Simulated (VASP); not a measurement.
# HfC: pressure against volume, fitted and tested on a withheld row

The database entry behind the starting cell differs from later determinations by our own check (about 0.2 % long), so it need not match the best structure at ambient conditions.

System: HfC, 1 Hf and 1 C in the cell, space group Fm-3m. From the study “A VASP study of HfC (PBEsol): structure first, properties next”.

Method: PBEsol; plane waves and PAW (Hf_pv, C) (VASP 6.6.1). Settings shared by all rows: PAW datasets (Hf_pv, C), PAW release PBE 64, 8×8×8 k-mesh, ENCUT 520 eV, ISMEAR 0, SIGMA 0.05 eV. Spin-orbit coupling is left out, and with elements this heavy it would split and shift bands near the Fermi level. The k-sampling is coarse for a metal, so the Fermi level, pressures and the shape of the cell carry errors. No search among competing phases was made, and a listed structure need not be the one stable at ambient conditions. All values are for a static lattice at zero temperature.

Each row is one run; the cell is scaled evenly and the fractional positions agree within 0.0002.

Computed values, one withheld:

```tsv
volume (Å³/atom)	pressure (GPa)
11.47	17.93
11.714	11.36
11.958	5.45
12.202	?
12.447	-4.72
12.691	-9.10
12.935	-13.07
```

**Question.** Fit the rows given and predict the pressure at volume = 12.202 Å³/atom.

**Law.** The bulk modulus is B = −dP/d ln V, and it changes with volume, so the pressure is fitted as a parabola in u = ln(V/12.202). In symbols, P = c0 + c1 u + c2 u², with pressure in GPa.

**Fit.** Least squares on 6 rows gives c0 = 0.11189, c1 = -255.482 and c2 = 516.462.

```tsv
volume (Å³/atom)	u	computed	fit	computed − fit
11.47	-0.061865	17.93	17.894	0.036
11.714	-0.040815	11.36	11.400	-0.040
11.958	-0.020199	5.45	5.483	-0.033
12.447	0.01988	-4.72	-4.763	0.043
12.691	0.039293	-9.10	-9.129	0.029
12.935	0.058337	-13.07	-13.035	-0.035
```

At V = 12.202, where u = 0, the slope gives B = −dP/d ln V = 255 GPa. The fit crosses zero pressure at u = 4.4e-4, V = 12.21 Å³/atom.

**Prediction.** At volume = 12.202 Å³/atom, u = 0, so the law predicts 0.112 GPa. The computed value is 0.11 GPa, within one unit of its last digit of the prediction. The row lies between fitted rows, so this is an interpolation. The miss is of the size of the rounding of the printed values.

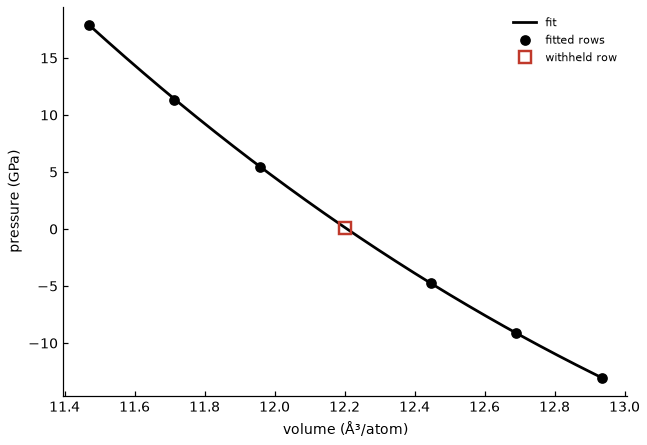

The rows, the fitted law and the withheld row.

Wall times in the study that this comes from, which may hold more runs than are used here (VASP, SCF, PBEsol, HfC, 2 atoms, k-mesh 8×8×8, cutoff 520 eV): 5 runs, 5.2 to 7.4 s each, on 2 MPI ranks of AMD EPYC 7R43 (Zen 3), shared host.

[Lines on the potential files, build, host, timing and source positions are cut from VASP's logs without a mark.]

[Logs are printed without paths, hosts, clocks, repeated set-up lines and the standing remarks that a program may print on its own settings, such as how far it seeks lower states.]

[Hosts, paths, dates, database ids (printed as entryN), source tags and the programs' standing remarks are cut or masked in the printed files.]

[A measured line is paired with the nearest computed mode of its activity, which favours agreement.]

[In band tables of VASP the shares of atoms and orbitals are scaled to a sum of 1 inside the atoms' spheres.]
